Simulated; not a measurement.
# BH4 (doublet): one geometry, many settings at distance B1–H4 along a hydrogen transfer = 1.194 Å

Aim: run BH4 (doublet) at one geometry under a spread of methods and options, and see what each costs and gives.

Program: an electronic-structure code, Gaussian basis. Level of theory: the settings change from run to run. These are calculated values, not measurements.

10 further runs of the same task are left out: 1 that didn't finish, 9 set aside as unsound or not needed.

### Step 1. The geometry

The geometry derives from fragments relaxed apart (PBE0/def2-TZVP) and kept rigid, so it is no stationary point. A hydrogen atom is moved between rigid fragments.

5 atoms, charge 0, spin multiplicity 2.

Atoms are counted from 1 here; the program's logs count them from 0.

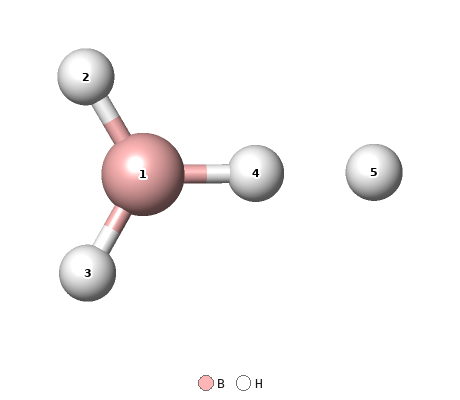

The geometry (boron pink, hydrogen white); atoms are numbered from 1 in the order of the file.

As a file:

```
B    -0.1663    0.0000    0.0000
H    -0.7630    1.0336    0.0000
H    -0.7630   -1.0336    0.0000
H     1.0272    0.0000    0.0000
H     2.2827    0.0000    0.0000
```

### Step 2. BCCD(T) on ROHF/STO-3G

in.yaml reads:

```yaml
crystal:
  periodic: [false, false, false]
  atoms:
    - {symbol: B, position_ang: [-0.166306, 0.000000, 0.000000]}
    - {symbol: H, position_ang: [-0.763040, 1.033571, 0.000000]}
    - {symbol: H, position_ang: [-0.763040, -1.033571, 0.000000]}
    - {symbol: H, position_ang: [1.027159, 0.000000, 0.000000]}
    - {symbol: H, position_ang: [2.282694, 0.000000, 0.000000]}
basis:
  gaussian: {orbitals: STO-3G}
magnetization: {spin_polarized: false, initial_magnetization: 1}
correlation: {method: bccd_t, electrons: valence}
scf: {lower_state_search: light}
```

Started as:

```
dft run in.yaml --threads 1 --pin off --events-out ev --progress --plain --max-ram 2393MiB
```

The log of the run:

```text
Functional definition: HF
  name "HF"
  cite "Fock, Z. Phys. 61, 126 (1930) doi:10.1007/BF01340294"
  parent pbe
  exchange = exact_x
  correlation = 0
113 factors; integrals over basis functions are off by at most 1.0e-5 eV
mean field evaluation 1: about -719.7539 eV, gradient 1.2e1 eV
mean field evaluation 2: about -719.7771 eV, gradient 1.2e1 eV
mean field evaluation 4: about -721.3764 eV, gradient 9.1e-1 eV
mean field evaluation 8: about -721.3829 eV, gradient 3.6e-4 eV
mean field evaluation 16: about -721.3829 eV, gradient 2.9e-6 eV
mean field -721.38289049 eV, -26.5103322546 hartree, gradient 2.9e-6 eV, S^2 0.750000; 0 other end points of the search recorded, 0 dependent functions left out
1 core orbitals not correlated: weight in the atoms' cores, before any rotation towards them, 1.000 or more for the frozen orbitals, at most 0.000 for the correlated occupied ones
reference -721.38289049 eV, -26.5103322546 hartree; 4, 3 occupied and 4, 5 virtual orbitals, 113 factors
second order -1.00084371 eV of doubles, -0.01865527 eV of singles
cycle   1  -1.33757010 eV  change   -3.2e-1 eV  update   4.2e-2
cycle   2  -1.49316579 eV  change   -1.6e-1 eV  update   1.6e-2
cycle   3  -1.49862234 eV  change   -5.5e-3 eV  update   4.6e-3
cycle   4  -1.50027137 eV  change   -1.6e-3 eV  update   1.5e-3
cycle   5  -1.49936651 eV  change    9.0e-4 eV  update   2.8e-4
cycle   6  -1.49969028 eV  change   -3.2e-4 eV  update   7.4e-5
cycle   7  -1.49969070 eV  change   -4.1e-7 eV  update   1.7e-5
cycle   8  -1.49968215 eV  change    8.6e-6 eV  update   6.3e-6
cycle   9  -1.49968400 eV  change   -1.9e-6 eV  update   2.0e-6
perturbative correction -0.00693753 eV, -0.0002549494 hartree
Total energy: -722.88951201 eV, -26.5656995743 hartree
```

Wall time 0.24 s (1 thread of Arm Neoverse V2, shared host).

From the report: correlation -1.5066 eV; largest double amplitude 0.06.

### Step 3. CISD/STO-3G

in.yaml, as its differences from that of step 2:

```diff
@@ -9,5 +9,5 @@
 basis:
-  gaussian: {orbitals: STO-3G}
+  gaussian: {orbitals: STO-3G, point_charges: [{charge: -0.50, position_ang: [6.999, -0.665, -0.015]}]}
 magnetization: {spin_polarized: false, initial_magnetization: 1}
-correlation: {method: bccd_t, electrons: valence}
-scf: {lower_state_search: light}
+correlation: {active_space: {ras: {orbitals: [3, 1, 4], electrons: 7, max_holes: 2, max_particles: 2}, fixed_orbitals: true}}
+output: {forces: true}
```

The command is unchanged.

The log of the run:

```text
Functional definition: HF
  name "HF"
  cite "Fock, Z. Phys. 61, 126 (1930) doi:10.1007/BF01340294"
  parent pbe
  exchange = exact_x
  correlation = 0
113 factors; integrals over basis functions are off by at most 1.0e-5 eV
mean field evaluation 1: about -719.8032 eV, gradient 1.2e1 eV
mean field evaluation 2: about -719.8260 eV, gradient 1.2e1 eV
mean field evaluation 4: about -721.3751 eV, gradient 8.4e-1 eV
mean field evaluation 8: about -721.3801 eV, gradient 3.0e-4 eV
mean field -721.38007919 eV, -26.5102289414 hartree, gradient 2.3e-6 eV, S^2 0.750000; 0 other end points of the search recorded, 0 dependent functions left out
reference -721.38007919 eV, -26.5102289414 hartree; 5, 4 occupied and 4, 5 virtual orbitals, 113 factors
state -722.84758842 eV, -26.5641589106 hartree
the calculation of the forces begins
Total energy: -722.84758842 eV, -26.5641589106 hartree
Atom 0 at    -0.166306     0.000000     0.000000 Å, force    -1.100643    -0.003187    -0.000139 eV/Å
Atom 1 at    -0.763040     1.033571     0.000000 Å, force     0.131797    -0.304656     0.000032 eV/Å
Atom 2 at    -0.763040    -1.033571     0.000000 Å, force     0.132059     0.307015     0.000036 eV/Å
Atom 3 at     1.027159     0.000000     0.000000 Å, force    -0.692114     0.000769     0.000080 eV/Å
Atom 4 at     2.282694     0.000000     0.000000 Å, force     1.527394     0.000254     0.000002 eV/Å
Dipole moment:     0.017814    -0.000650    -0.000013 e Å
```

Wall time 0.09 s (1 thread of Arm Neoverse V2, shared host).

From the report: 440 determinants.

### Step 4. CCSDT/6-31G

in.yaml reads:

```yaml
crystal:
  periodic: [false, false, false]
  atoms:
    - {symbol: B, position_ang: [-0.166306, 0.000000, 0.000000]}
    - {symbol: H, position_ang: [-0.763040, 1.033571, 0.000000]}
    - {symbol: H, position_ang: [-0.763040, -1.033571, 0.000000]}
    - {symbol: H, position_ang: [1.027159, 0.000000, 0.000000]}
    - {symbol: H, position_ang: [2.282694, 0.000000, 0.000000]}
basis:
  gaussian: {orbitals: 6-31G}
magnetization: {spin_polarized: false, initial_magnetization: 1}
hamiltonian: {xc: {name: PBE}}
correlation: {method: ccsdt, electrons: outside_noble_gas}
```

Same command.

The log of the run:

```text
Functional definition: PBE
  name "PBE"
  cite "Perdew, Burke & Ernzerhof, Phys. Rev. Lett. 77, 3865 (1996) doi:10.1103/PhysRevLett.77.3865"
  parent pbe
  parameter kappa = 0.804
  parameter beta = 0.06672455060314922
  exchange = pbe_x(kappa = kappa, mu = beta*pi^2/3)
  correlation = pbe_c(beta = beta)
382 factors; integrals over basis functions are off by at most 2.0e-7 eV
mean field evaluation 1: about -734.7526 eV, gradient 1.2e1 eV
mean field evaluation 2: about -734.7283 eV, gradient 1.2e1 eV
mean field evaluation 4: about -735.3513 eV, gradient 1.9e0 eV
mean field evaluation 8: about -735.3684 eV, gradient 3.0e-3 eV
mean field evaluation 16: about -735.3684 eV, gradient 4.2e-7 eV
mean field -735.36844735 eV, -27.0242919894 hartree, gradient 4.2e-7 eV, S^2 0.750000; 0 other end points of the search recorded, 0 dependent functions left out
1 core orbitals not correlated: weight in the atoms' cores, before any rotation towards them, 1.000 or more for the frozen orbitals, at most 0.000 for the correlated occupied ones
reference -730.47137998 eV, -26.8443280831 hartree; 4, 3 occupied and 12, 13 virtual orbitals, 382 factors
second order -1.61969367 eV of doubles, -0.14559805 eV of singles
cycle   1  -2.10883870 eV  change   -3.4e-1 eV  update   4.2e-2
cycle   2  -2.26549457 eV  change   -1.6e-1 eV  update   1.6e-2
cycle   3  -2.27221043 eV  change   -6.7e-3 eV  update   3.5e-3
cycle   4  -2.27376077 eV  change   -1.6e-3 eV  update   1.3e-3
cycle   5  -2.27367337 eV  change    8.7e-5 eV  update   5.1e-4
cycle   6  -2.27378602 eV  change   -1.1e-4 eV  update   1.6e-4
cycle   7  -2.27382958 eV  change   -4.4e-5 eV  update   5.4e-5
cycle   8  -2.27382665 eV  change    2.9e-6 eV  update   2.0e-5
cycle   9  -2.27382742 eV  change   -7.7e-7 eV  update   5.9e-6
cycle  10  -2.27382851 eV  change   -1.1e-6 eV  update   2.0e-6
cycle  11  -2.27382859 eV  change   -8.2e-8 eV  update   6.2e-7
Total energy: -732.74520857 eV, -26.9278897425 hartree
```

It took 0.84 s on 1 thread of Arm Neoverse V2, shared host.

From the report: correlation -2.2738 eV; T1 0.022; largest double amplitude 0.05. The orbitals are Kohn-Sham ones, so correlation energy and T1 don't compare with those on Hartree-Fock orbitals.

### Step 5. NEVPT2(5,5)/6-31G

in.yaml, as its differences from that of step 4:

```diff
@@ -11,3 +11,2 @@
 magnetization: {spin_polarized: false, initial_magnetization: 1}
-hamiltonian: {xc: {name: PBE}}
-correlation: {method: ccsdt, electrons: outside_noble_gas}
+correlation: {method: sc_nevpt2, electrons: valence, active_space: {window: {electrons: 5, orbitals: 5}, states: [{multiplicity: 2, weights: [1, 0.5, 1]}]}}
```

Launched as before.

The log of the run:

```text
Functional definition: HF
  name "HF"
  cite "Fock, Z. Phys. 61, 126 (1930) doi:10.1007/BF01340294"
  parent pbe
  exchange = exact_x
  correlation = 0
382 factors; integrals over basis functions are off by at most 2.0e-7 eV
mean field evaluation 1: about -729.6281 eV, gradient 9.8e0 eV
mean field evaluation 2: about -729.6232 eV, gradient 9.8e0 eV
mean field evaluation 4: about -730.6346 eV, gradient 1.0e0 eV
mean field evaluation 8: about -730.6533 eV, gradient 2.9e-5 eV
mean field -730.65326162 eV, -26.8510121100 hartree, gradient 1.6e-6 eV, S^2 0.750000; 0 other end points of the search recorded, 0 dependent functions left out
reference -730.65326162 eV, -26.8510121100 hartree; 5, 4 occupied and 12, 13 virtual orbitals, 382 factors
state -731.02868094 eV, -26.8648085155 hartree
state -727.52296989 eV, -26.7359760106 hartree
state -725.03707108 eV, -26.6446209144 hartree
state -731.02868094 eV, -26.8648085155 hartree; corrected -732.25933440 eV, -26.9100341960 hartree
state -727.52296989 eV, -26.7359760106 hartree; corrected -729.03195753 eV, -26.7914302838 hartree
state -725.03707108 eV, -26.6446209144 hartree; corrected -726.43374057 eV, -26.6959475713 hartree
state -730.95492091 eV, -26.8620978845 hartree
state -727.42671090 eV, -26.7324385582 hartree
state -724.89575282 eV, -26.6394275641 hartree
state -730.95492091 eV, -26.8620978845 hartree; corrected -732.24235389 eV, -26.9094101738 hartree
state -727.42671090 eV, -26.7324385582 hartree; corrected -729.06024090 eV, -26.7924696783 hartree
state -724.89575282 eV, -26.6394275641 hartree; corrected -726.35287752 eV, -26.6929759092 hartree
state -731.02868094 eV, -26.8648085155 hartree; corrected -732.25933440 eV, -26.9100341960 hartree
state -727.52296989 eV, -26.7359760106 hartree; corrected -729.03195753 eV, -26.7914302838 hartree
state -725.03707108 eV, -26.6446209144 hartree; corrected -726.43374057 eV, -26.6959475713 hartree
1 active orbitals were swapped for others, from the solution at -727.82560710 eV, -26.7470977230 hartree to that at -727.93088642 eV, -26.7509666667 hartree; typed "places" are swapped only where nearly empty or full, and so, without "given_window_search", are "orbital_numbers", "shells" and a window whose orbitals a file names under [Active]
Total energy: -729.28362149 eV, -26.8006787637 hartree
```

It took 0.45 s on 1 thread of Arm Neoverse V2, shared host.

From the report: 24 determinants; active occupations (of the averaged states) 1.92, 1.60, 0.87, 0.60, 0.02.

(Continued in part 2 of 2.)
